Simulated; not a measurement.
**C3H11AlO: geometry relaxation (part 1 of 3)**

The run: geometry relaxation of C3H11AlO. Method and program: RKS PBE0-D4/def2-TZVP.

The geometry is a transition state displaced along its imaginary mode. The reaction was set up to form Al1–O6 and C2–H5 and to break Al1–C2 and H5–O6 (atoms counted from 1 in the order of the input); sticks are drawn by distance alone. Figures and captions count atoms from 1; the log counts them from 0 in places.

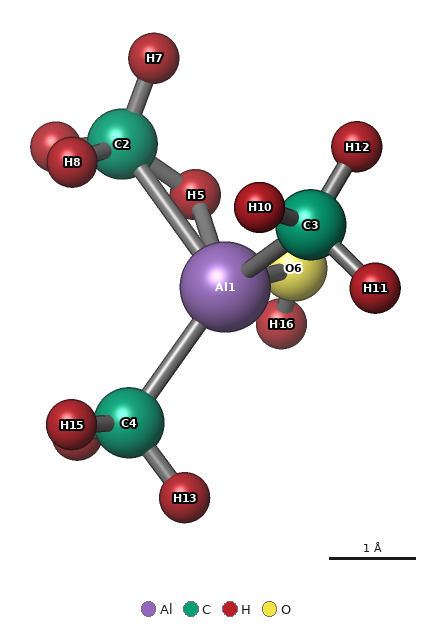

The structure as given in the input (ball-and-stick view, seen at a tilt; atoms are numbered from 1 in the order of the input). Sticks mark near contacts. Bond lengths as drawn: Al–C 1.95 to 2.25 Å, Al–H 1.76 Å, Al–O 1.83 Å, C–H 1.08 to 1.14 Å and H–O 0.96 Å.

Input file
```yaml
crystal:
  periodic: [false, false, false]
  atoms:
    - {symbol: Al, position_ang: [-0.264082, 0.222161, -0.242507]}
    - {symbol: C, position_ang: [1.579573, -0.354645, 0.902097]}
    - {symbol: C, position_ang: [-0.058094, -0.447865, -2.064531]}
    - {symbol: C, position_ang: [-1.822498, -0.116563, 0.885009]}
    - {symbol: H, position_ang: [1.197879, 0.682901, 0.625628]}
    - {symbol: O, position_ang: [0.509579, 1.854270, 0.061979]}
    - {symbol: H, position_ang: [2.494619, -0.487554, 0.347986]}
    - {symbol: H, position_ang: [1.048498, -1.352868, 0.835625]}
    - {symbol: H, position_ang: [1.787572, -0.266091, 1.979351]}
    - {symbol: H, position_ang: [-0.180131, -1.529511, -2.168698]}
    - {symbol: H, position_ang: [-0.836405, 0.018212, -2.682699]}
    - {symbol: H, position_ang: [0.904118, -0.171699, -2.503979]}
    - {symbol: H, position_ang: [-2.662247, 0.471054, 0.493562]}
    - {symbol: H, position_ang: [-1.672344, 0.198080, 1.922452]}
    - {symbol: H, position_ang: [-2.148535, -1.159230, 0.897822]}
    - {symbol: H, position_ang: [0.122500, 2.439447, 0.710904]}
basis:
  gaussian: {orbitals: def2-TZVP}
hamiltonian: {xc: pbe0, dispersion: d4}
relax: {f_tol: 0.005, max_steps: 200}
```

Machine: 8 threads of Arm Neoverse V1, 23 GiB of memory available, shared host.

Launched with:
```bash
dft run in.yaml --threads 8 --pin off --events-out ev --progress --plain --max-ram 19148MiB
```

What the program printed
```
Functional definition: PBE0
  name "PBE0"
  cite "Adamo & Barone, J. Chem. Phys. 110, 6158 (1999) doi:10.1063/1.478522"
  cite "Perdew, Burke & Ernzerhof, Phys. Rev. Lett. 77, 3865 (1996) doi:10.1103/PhysRevLett.77.3865"
  parent pbe
  parameter a = 0.25
  parameter kappa = 0.804
  parameter beta = 0.06672455060314922
  exchange = (1 - a)*pbe_x(kappa = kappa, mu = beta*pi^2/3) + a*exact_x
  correlation = pbe_c(beta = beta)
1454 factors; their error is unknown
mean field evaluation 1: about -11910.5974 eV, gradient 9.4e1 eV
mean field evaluation 2: about -11900.9227 eV, gradient 1.1e2 eV
mean field evaluation 4: about -11928.3834 eV, gradient 5.0e0 eV
mean field evaluation 8: about -11928.4343 eV, gradient 4.5e-2 eV
mean field evaluation 16: about -11928.4370 eV, gradient 2.6e-5 eV
mean field -11928.43699658 eV, -438.3619742392 hartree, gradient 2.6e-5 eV, S^2 0.000000; 0 other end points of the search recorded, 0 dependent functions left out
the calculation of the forces begins
reference -11928.43703342 eV, -438.3619755932 hartree; 25, 25 occupied and 202, 202 virtual orbitals, 1454 factors
relax step   1: F+E_penalty+E_count = -11928.68542059 eV  Δ(F+E_penalty+E_count) = +0.000e0 eV  max|allowed force component| = 2.100e0 eV/Å  Δτ_max = 0.0000 Å  (27 SCF iters, accepted)
these checks for a lower state are left out or cut short: starts, cluster_reference, orbital_swaps, neighbouring_geometries, increment
1454 factors; their error is unknown
mean field -11928.76954061 eV, -438.3741950070 hartree, gradient 8.7e-6 eV, S^2 0.000000; 0 other end points of the search recorded, 0 dependent functions left out
[... from here on the field's lines of each further geometry are left out, up to the last ...]
relax step   2: F+E_penalty+E_count = -11929.01755437 eV  Δ(F+E_penalty+E_count) = -3.321e-1 eV  max|allowed force component| = 1.169e0 eV/Å  Δτ_max = 0.1724 Å  (30 SCF iters, accepted)
relax step   3: F+E_penalty+E_count = -11929.43650117 eV  Δ(F+E_penalty+E_count) = -4.189e-1 eV  max|allowed force component| = 1.319e0 eV/Å  Δτ_max = 0.1938 Å  (29 SCF iters, accepted)
relax step   4: F+E_penalty+E_count = -11929.64482050 eV  Δ(F+E_penalty+E_count) = -2.083e-1 eV  max|allowed force component| = 4.892e-1 eV/Å  Δτ_max = 0.1987 Å  (30 SCF iters, accepted)
relax step   5: F+E_penalty+E_count = -11929.68861572 eV  Δ(F+E_penalty+E_count) = -4.380e-2 eV  max|allowed force component| = 9.076e-1 eV/Å  Δτ_max = 0.1999 Å  (29 SCF iters, accepted)
relax step   6: F+E_penalty+E_count = -11929.69712018 eV  Δ(F+E_penalty+E_count) = -8.504e-3 eV  max|allowed force component| = 5.098e-1 eV/Å  Δτ_max = 0.2000 Å  (29 SCF iters, accepted)
relax step   7: F+E_penalty+E_count = -11929.72663522 eV  Δ(F+E_penalty+E_count) = -2.952e-2 eV  max|allowed force component| = 2.937e-1 eV/Å  Δτ_max = 0.1202 Å  (30 SCF iters, accepted)
relax step   8: F+E_penalty+E_count = -11929.72803279 eV  Δ(F+E_penalty+E_count) = -1.398e-3 eV  max|allowed force component| = 2.343e-1 eV/Å  Δτ_max = 0.0402 Å  (30 SCF iters, accepted)
relax step   9: F+E_penalty+E_count = -11929.72945583 eV  Δ(F+E_penalty+E_count) = -1.423e-3 eV  max|allowed force component| = 6.790e-2 eV/Å  Δτ_max = 0.0530 Å  (30 SCF iters, accepted)
relax step  10: F+E_penalty+E_count = -11929.73015060 eV  Δ(F+E_penalty+E_count) = -6.948e-4 eV  max|allowed force component| = 2.691e-2 eV/Å  Δτ_max = 0.0249 Å  (29 SCF iters, accepted)
relax step  11: F+E_penalty+E_count = -11929.73030506 eV  Δ(F+E_penalty+E_count) = -1.545e-4 eV  max|allowed force component| = 3.339e-2 eV/Å  Δτ_max = 0.0086 Å  (31 SCF iters, accepted)
relax step  12: F+E_penalty+E_count = -11929.73071806 eV  Δ(F+E_penalty+E_count) = -4.130e-4 eV  max|allowed force component| = 1.479e-2 eV/Å  Δτ_max = 0.0452 Å  (29 SCF iters, accepted)
relax step  13: F+E_penalty+E_count = -11929.72440304 eV  Δ(F+E_penalty+E_count) = +6.315e-3 eV  max|allowed force component| = 3.885e-1 eV/Å  Δτ_max = 0.1568 Å  (28 SCF iters, rejected (line search))
relax step  14: F+E_penalty+E_count = -11929.73113602 eV  Δ(F+E_penalty+E_count) = -4.180e-4 eV  max|allowed force component| = 1.822e-2 eV/Å  Δτ_max = 0.0368 Å  (29 SCF iters, accepted)
relax step  15: F+E_penalty+E_count = -11929.73088062 eV  Δ(F+E_penalty+E_count) = +2.554e-4 eV  max|allowed force component| = 1.631e-1 eV/Å  Δτ_max = 0.0979 Å  (28 SCF iters, rejected (line search))
relax step  16: F+E_penalty+E_count = -11929.70948988 eV  Δ(F+E_penalty+E_count) = +2.165e-2 eV  max|allowed force component| = 3.448e-1 eV/Å  Δτ_max = 0.0489 Å  (29 SCF iters, rejected (line search))
relax step  17: F+E_penalty+E_count = -11929.73138921 eV  Δ(F+E_penalty+E_count) = -2.532e-4 eV  max|allowed force component| = 7.221e-3 eV/Å  Δτ_max = 0.0245 Å  (30 SCF iters, accepted)
relax step  18: F+E_penalty+E_count = -11929.73186310 eV  Δ(F+E_penalty+E_count) = -4.739e-4 eV  max|allowed force component| = 4.018e-2 eV/Å  Δτ_max = 0.0488 Å  (28 SCF iters, accepted)
relax step  19: F+E_penalty+E_count = -11929.73180863 eV  Δ(F+E_penalty+E_count) = +5.447e-5 eV  max|allowed force component| = 1.265e-1 eV/Å  Δτ_max = 0.0693 Å  (28 SCF iters, rejected (line search))
relax step  20: F+E_penalty+E_count = -11929.73124339 eV  Δ(F+E_penalty+E_count) = +6.197e-4 eV  max|allowed force component| = 1.739e-1 eV/Å  Δτ_max = 0.0347 Å  (30 SCF iters, rejected (line search))
relax step  21: F+E_penalty+E_count = -11929.73213538 eV  Δ(F+E_penalty+E_count) = -2.723e-4 eV  max|allowed force component| = 3.624e-3 eV/Å  Δτ_max = 0.0166 Å  (30 SCF iters, accepted)
relax step  22: F+E_penalty+E_count = -11929.73252337 eV  Δ(F+E_penalty+E_count) = -3.880e-4 eV  max|allowed force component| = 7.318e-3 eV/Å  Δτ_max = 0.0366 Å  (29 SCF iters, accepted)
relax step  23: F+E_penalty+E_count = -11929.73297091 eV  Δ(F+E_penalty+E_count) = -4.475e-4 eV  max|allowed force component| = 4.319e-2 eV/Å  Δτ_max = 0.0549 Å  (28 SCF iters, accepted)
relax step  24: F+E_penalty+E_count = -11929.73305751 eV  Δ(F+E_penalty+E_count) = -8.660e-5 eV  max|allowed force component| = 9.925e-2 eV/Å  Δτ_max = 0.0621 Å  (29 SCF iters, accepted)
relax step  25: F+E_penalty+E_count = -11929.73362934 eV  Δ(F+E_penalty+E_count) = -5.718e-4 eV  max|allowed force component| = 2.844e-2 eV/Å  Δτ_max = 0.0215 Å  (30 SCF iters, accepted)
relax step  26: F+E_penalty+E_count = -11929.73381801 eV  Δ(F+E_penalty+E_count) = -1.887e-4 eV  max|allowed force component| = 1.603e-2 eV/Å  Δτ_max = 0.0271 Å  (29 SCF iters, accepted)
relax step  27: F+E_penalty+E_count = -11929.73402733 eV  Δ(F+E_penalty+E_count) = -2.093e-4 eV  max|allowed force component| = 1.574e-2 eV/Å  Δτ_max = 0.0255 Å  (30 SCF iters, accepted)
relax step  28: F+E_penalty+E_count = -11929.73413224 eV  Δ(F+E_penalty+E_count) = -1.049e-4 eV  max|allowed force component| = 3.931e-2 eV/Å  Δτ_max = 0.0557 Å  (29 SCF iters, accepted)
relax step  29: F+E_penalty+E_count = -11929.73423511 eV  Δ(F+E_penalty+E_count) = -1.029e-4 eV  max|allowed force component| = 9.145e-3 eV/Å  Δτ_max = 0.0048 Å  (31 SCF iters, accepted)
relax step  30: F+E_penalty+E_count = -11929.73425999 eV  Δ(F+E_penalty+E_count) = -2.489e-5 eV  max|allowed force component| = 4.822e-3 eV/Å  Δτ_max = 0.0059 Å  (31 SCF iters, accepted)
relax step  31: F+E_penalty+E_count = -11929.73428249 eV  Δ(F+E_penalty+E_count) = -2.250e-5 eV  max|allowed force component| = 3.792e-3 eV/Å  Δτ_max = 0.0168 Å  (30 SCF iters, accepted)
relax step  32: F+E_penalty+E_count = -11929.73428903 eV  Δ(F+E_penalty+E_count) = -6.543e-6 eV  max|allowed force component| = 5.683e-3 eV/Å  Δτ_max = 0.0150 Å  (30 SCF iters, accepted)
the calculation of the forces begins
reference -11929.50222106 eV, -438.4011205170 hartree; 25, 25 occupied and 202, 202 virtual orbitals, 1454 factors
relax step  33: F+E_penalty+E_count = -11929.73429084 eV  Δ(F+E_penalty+E_count) = -1.814e-6 eV  max|allowed force component| = 1.580e-3 eV/Å  Δτ_max = 0.0017 Å  (22 SCF iters, accepted)
1454 factors; their error is unknown
mean field evaluation 256: about -11929.5022 eV, gradient 3.7e-3 eV
```

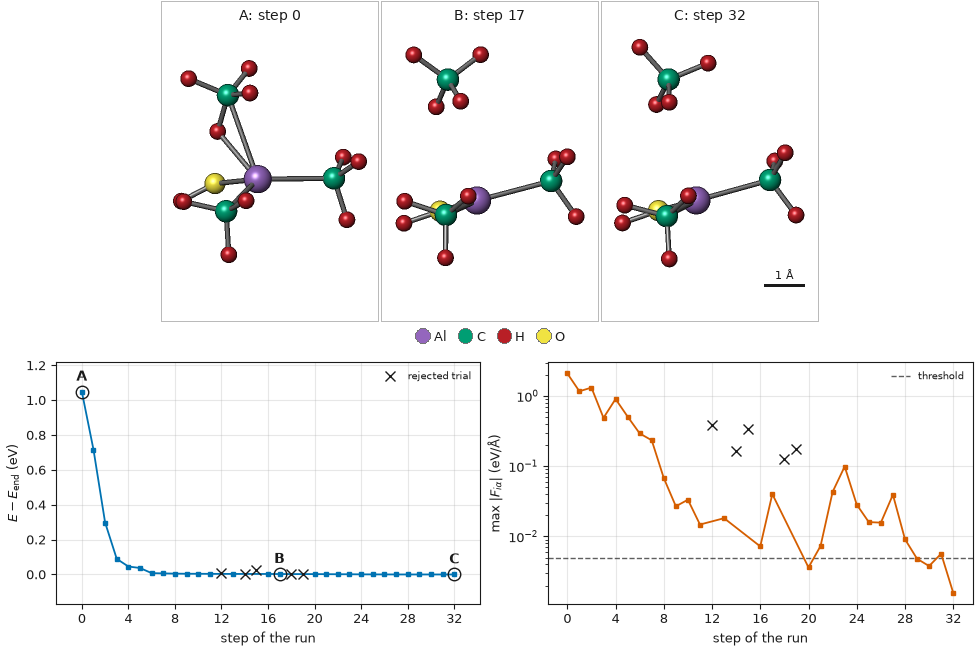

Frames of the relaxation (ball-and-stick view, seen at a tilt) above the curves, on which the letters mark them (the first geometry is step 0 here and step 1 in the log).

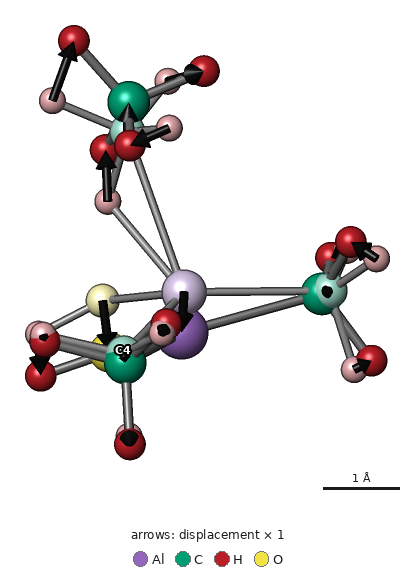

Start (faint) and end (solid) with the displacements as black arrows, at true length (ball-and-stick view, seen at a tilt). The two geometries are laid on each other by the best rigid fit. The atom that moves furthest after the best rigid fit is H9 (0.84 Å). By element the largest moves are H 0.84 Å, O 0.69 Å, Al 0.56 Å, C 0.40 Å. Among the contacts that change: Al1–H5 1.762 → 2.716 Å, Al1–C2 2.245 → 3.114 Å, Al1–O6 1.832 → 1.709 Å, C2–H5 1.140 → 1.092 Å. Bonds break: Al1–C2 (2.25 → 3.11 Å), Al1–H5 (1.76 → 2.72 Å). Among the angles that change: H5–C2–H8 129.1° → 111.1°, C4–Al1–O6 113.3° → 119.7°, H8–C2–H9 102.5° → 108.2°. Over 32 geometry steps the energy falls by 1.049 eV. Largest force component: 2.1 eV/Å at the start, 0.0016 eV/Å at the end. The line search rejected the trial steps at points 12, 14, 15, 18, 19 (counted from 0) and went back. (Atoms are counted from 1 in the order of the input.)

```
mean field -11929.50218281 eV, -438.4011191112 hartree, gradient 1.7e-5 eV, S^2 0.000000; 1 other end points of the search recorded, 0 dependent functions left out
the calculation of the forces begins
reference -11929.50222106 eV, -438.4011205170 hartree; 25, 25 occupied and 202, 202 virtual orbitals, 1454 factors
Total energy: -11929.73432910 eV, -438.4096503301 hartree
Atom 0 at    -0.605337     0.621337    -0.426932 Å, force    -0.001484     0.000708    -0.000149 eV/Å
Atom 1 at     1.843184    -0.623456     1.040378 Å, force    -0.000982    -0.001505    -0.000085 eV/Å
Atom 2 at    -0.022375    -0.312959    -2.031217 Å, force     0.000826     0.000234     0.000399 eV/Å
Atom 3 at    -1.934060    -0.065312     0.832207 Å, force    -0.000403    -0.000064     0.000324 eV/Å
Atom 4 at     1.815398     0.439568     0.790713 Å, force     0.000205     0.000314    -0.000223 eV/Å
Atom 5 at    -0.003923     2.209535    -0.239006 Å, force     0.001580     0.000457    -0.001160 eV/Å
Atom 6 at     2.276401    -1.182008     0.212157 Å, force    -0.000477     0.000623     0.000753 eV/Å
Atom 7 at     0.840847    -1.003699     1.252742 Å, force     0.001395     0.000420    -0.000347 eV/Å
Atom 8 at     2.452584    -0.754411     1.934266 Å, force    -0.000248     0.000198    -0.000206 eV/Å
Atom 9 at     0.094703    -1.387295    -1.862821 Å, force    -0.000010    -0.000129    -0.000204 eV/Å
Atom 10 at    -0.756968    -0.197608    -2.835773 Å, force    -0.000012     0.000243     0.000275 eV/Å
Atom 11 at     0.926697     0.081210    -2.403198 Å, force    -0.000236    -0.000338    -0.000119 eV/Å
Atom 12 at    -2.934848     0.296823     0.570806 Å, force     0.000818    -0.000405     0.000078 eV/Å
Atom 13 at    -1.740771     0.256028     1.859952 Å, force    -0.000203    -0.000266    -0.000167 eV/Å
Atom 14 at    -1.982090    -1.158149     0.826188 Å, force     0.000031     0.000404     0.000243 eV/Å
Atom 15 at    -0.269439     2.780495     0.479539 Å, force    -0.000799    -0.000895     0.000590 eV/Å
Dipole moment:    -0.066779    -0.104359     0.258390 e Å
```

Trajectory as extended XYZ (Å, eV, eV/Å), 33 frames, from step=1 to step=33
```
16
Properties=species:S:1:pos:R:3:forces:R:3 step=1 energy=-11928.68542
Al   -0.2641    0.2222   -0.2425   -0.3263   0.9513  -0.2174
C     1.5796   -0.3546    0.9021    0.3023  -2.0999   0.9969
C    -0.0581   -0.4479   -2.0645    0.0061   0.0417   0.0621
C    -1.8225   -0.1166    0.8850    0.0097   0.0015  -0.0025
H     1.1979    0.6829    0.6256    0.5831  -0.3622   0.5182
O     0.5096    1.8543    0.0620   -1.0785   0.3561  -0.7971
H     2.4946   -0.4876    0.3480    0.4522  -0.0451  -0.1177
H     1.0485   -1.3529    0.8356    0.0952   1.0787  -0.1741
H     1.7876   -0.2661    1.9794    0.0595   0.0493  -0.2996
H    -0.1801   -1.5295   -2.1687    0.0043  -0.0028   0.0393
H    -0.8364    0.0182   -2.6827    0.0437  -0.0263   0.0066
H     0.9041   -0.1717   -2.5040    0.0049  -0.0052  -0.0010
H    -2.6622    0.4711    0.4936   -0.0092  -0.0247   0.0263
H    -1.6723    0.1981    1.9225    0.0038  -0.0131  -0.0037
H    -2.1485   -1.1592    0.8978   -0.0063  -0.0422  -0.0009
H     0.1225    2.4394    0.7109   -0.1443   0.1431  -0.0357
16
Properties=species:S:1:pos:R:3:forces:R:3 step=2 energy=-11929.01755
Al   -0.2807    0.2778   -0.2385   -0.2622   1.0440  -0.2795
C     1.6028   -0.4062    0.9013    0.1407  -0.3779   0.4107
C    -0.0404   -0.4293   -2.0392   -0.0063  -0.0403   0.0326
C    -1.8215   -0.1105    0.9002    0.0130  -0.0426   0.0201
H     1.2457    0.6744    0.6545    0.7956  -1.1691   0.5405
O     0.4565    1.9122    0.0163   -0.9596   0.0478  -0.3295
H     2.5288   -0.5672    0.3541    0.0557   0.0031  -0.0393
H     0.9828   -1.3245    0.7549    0.1087   0.6786  -0.0600
H     1.8064   -0.3744    1.9778   -0.0045  -0.0073  -0.1550
H    -0.1507   -1.5158   -2.1071    0.0005   0.0055  -0.0003
H    -0.8101    0.0088   -2.6877    0.0413  -0.0300   0.0186
H     0.9280   -0.1603   -2.4698    0.0025   0.0012   0.0114
H    -2.6860    0.4567    0.5324    0.0257  -0.0264   0.0181
H    -1.6644    0.1909    1.9405   -0.0019  -0.0044   0.0019
H    -2.1168   -1.1639    0.9028    0.0059  -0.0037  -0.0059
H     0.0195    2.5313    0.6075    0.0450  -0.0785  -0.1843
16
Properties=species:S:1:pos:R:3:forces:R:3 step=3 energy=-11929.43650
Al   -0.3391    0.4009   -0.2728   -0.2545   0.2633  -0.2179
C     1.6679   -0.4718    0.9357   -0.1877   0.5417  -0.2280
C    -0.0367   -0.4081   -2.0260   -0.0056  -0.0470   0.0384
C    -1.8217   -0.0991    0.9076   -0.0110  -0.0591  -0.0093
H     1.3688    0.6150    0.7172    0.6044  -1.3193   0.3652
O     0.3451    1.9879   -0.0464   -0.3570   0.0312  -0.3021
H     2.5806   -0.6813    0.3680   -0.2179  -0.0129   0.0902
H     0.9105   -1.2550    0.6993    0.4033   0.4351   0.1460
H     1.8672   -0.5013    2.0072   -0.0408  -0.1217  -0.0192
H    -0.1368   -1.4997   -2.0486   -0.0060   0.0912   0.0410
H    -0.7880   -0.0078   -2.7197    0.0486  -0.0317   0.0132
H     0.9428   -0.1528   -2.4402   -0.0062   0.0121   0.0077
H    -2.7205    0.4382    0.5762    0.0170  -0.0404   0.0409
H    -1.6532    0.1822    1.9521    0.0067   0.0093  -0.0202
H    -2.0718   -1.1668    0.8906    0.0460   0.0911  -0.0321
H    -0.1152    2.6196    0.4998   -0.0395   0.1573   0.0861
```

Timing: the PBE0-D4/def2-TZVP run behind this (16 atoms in its input) took 74 s of wall time on 8 threads of Arm Neoverse V1. The machine was shared, so the time is rough. The program was a development build.
